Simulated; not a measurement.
# Ti₆Br (slab): what the fields show

Input file:

```
crystal:
  lattice:
    - [5.7417070632, 0.0, 0.0]
    - [-2.8708535316, 4.9724641778, 0.0]
    - [0.0, 0.0, 24.5484841858]
  atoms:
    - { symbol: Ti, position: [0.3333333333, 0.1666666667, 0.3258857019] }
    - { symbol: Ti, position: [0.3333333333, 0.6666666667, 0.3258857019] }
    - { symbol: Ti, position: [0.8333333333, 0.1666666667, 0.3258857019] }
    - { symbol: Ti, position: [0.8333333333, 0.6666666667, 0.3258857019] }
    - { symbol: Ti, position: [0.6666666667, 0.3333333333, 0.4213719273] }
    - { symbol: Ti, position: [0.6666666667, 0.8333333333, 0.4213719273] }
    - { symbol: Ti, position: [0.1666666667, 0.3333333333, 0.4213719273] }
    - { symbol: Ti, position: [0.1666666667, 0.8333333333, 0.4213719273] }
    - { symbol: Ti, position: [0.0, 0.5, 0.5168581526] }
    - { symbol: Ti, position: [0.0, 0.0, 0.5168581526] }
    - { symbol: Ti, position: [0.5, 0.5, 0.5168581526] }
    - { symbol: Ti, position: [0.5, 0.0, 0.5168581526] }
    - { symbol: Br, position: [0.2002349902, -0.1545051506, 0.7270707246] }
    - { symbol: Br, position: [0.5, 0.0, 0.6512860047] }
hamiltonian:
  xc: pbe
  pseudopotentials: { kind: paw }
kpoints:
  mp_grid: { grid: [6, 6, 1] }
scf:
  occupations: { method: fermi_dirac, width: 0.05 }
output:
  forces: true
  eigenvalues: true
  write_density: true
  write_potential: true
  elf: true
  volumetric_format: npy
efield:
  axis: 3
  dipole_correction: true
  ramp_width: 0.04
```

Launched as:

```sh
dft run input.yaml --threads 4 --pin off --max-ram 11264MiB --backend cpu --events-out ev --progress --plain --runs-dir out
```

Not relaxed (largest force 1.5 eV/Å).

All numbers below come from Kohn-Sham DFT of a periodic cell, PBE, built-in PAW.

The density is the valence pseudo-density of a PAW calculation; it isn't the true density close to the nuclei.

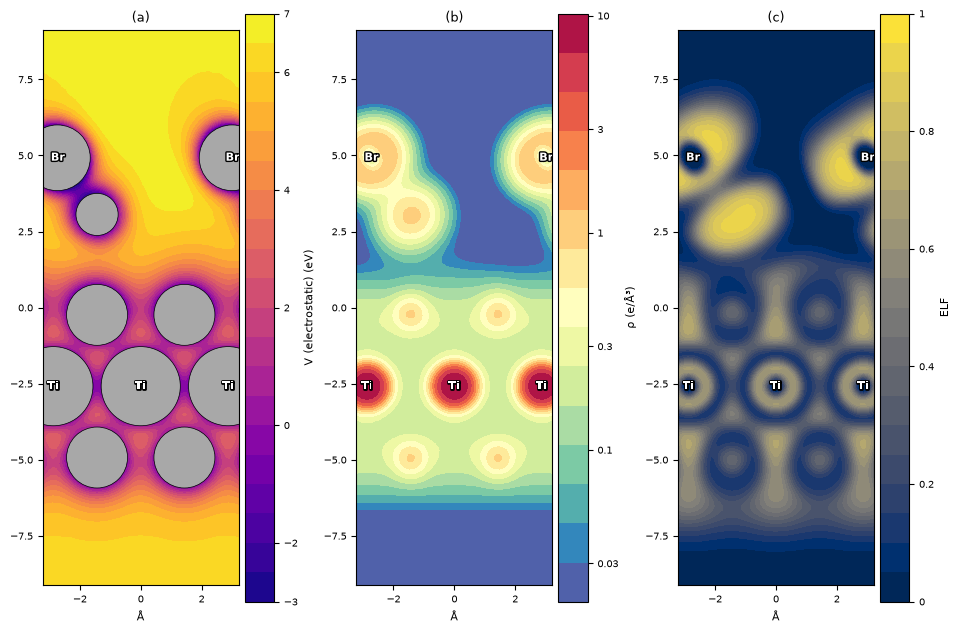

Figure 1. (a) electrostatic potential (local pseudopotential plus Hartree) felt by an electron; (b) valence charge density (pseudo); (c) electron localisation function on the (11̄0) plane of the calculation cell, a cut from vacuum to vacuum. Grey discs cover the atomic cores in the potential map.

**Describe what can be read from this map.**

Atoms in the plane: Ti and Br. Atoms just off the plane (Ti, 0.8 Å away and Br, 0.8 Å away) can leave unmarked features too. Ti–Ti (2.87 Å): ρ is about 0.2 e/Å³ halfway; the ELF is about 0.20 at the midpoint: no localised pair shows between them. The density dies away to nearly zero in the vacuum. The ELF also peaks beside Br, away from the bonds: lone-pair regions. The features right at Ti lie inside the PAW spheres, where the map follows smoothed inner orbitals and isn't to be read closely.

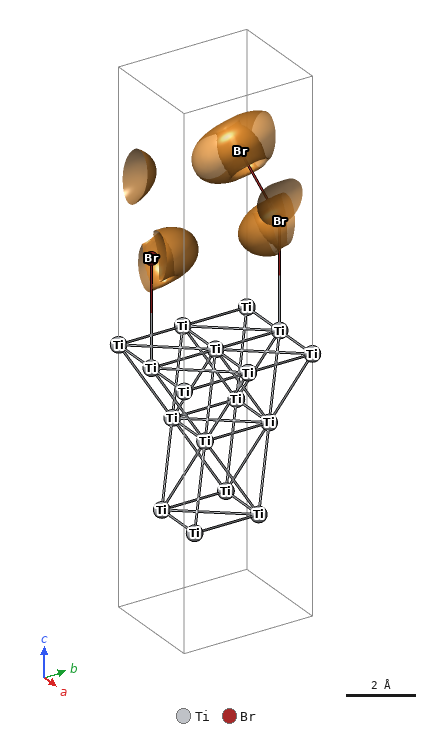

Figure 2. Isosurface of the electron localisation function at 0.8 (orange), seen slightly off an axis. Only the valence region is drawn (cores and ρ < 0.01 e/Å³ removed). Sticks mark near contacts.

**Identify the bonds, lone pairs and shells in this picture.**

At this value the surface marks out two regions wrapped around Br (the valence shell of each), counted in one cell of 14 atoms. Counts are for one cell; the picture repeats the cell along the surface. Profiles from the grid: Br–Br (2.38 Å): the ELF peaks at about 0.75 between the atoms.

**Metal or insulator at this level of theory?**

It is metallic or semimetallic at this level of theory: no gap opens.

Cost: the PBE single point behind this (14 atoms in its input) took 42 s of wall time on 4 threads of Arm Neoverse V2, with a peak memory of 2.1 GiB. The host was shared, so the time is rough. The program was a development build.
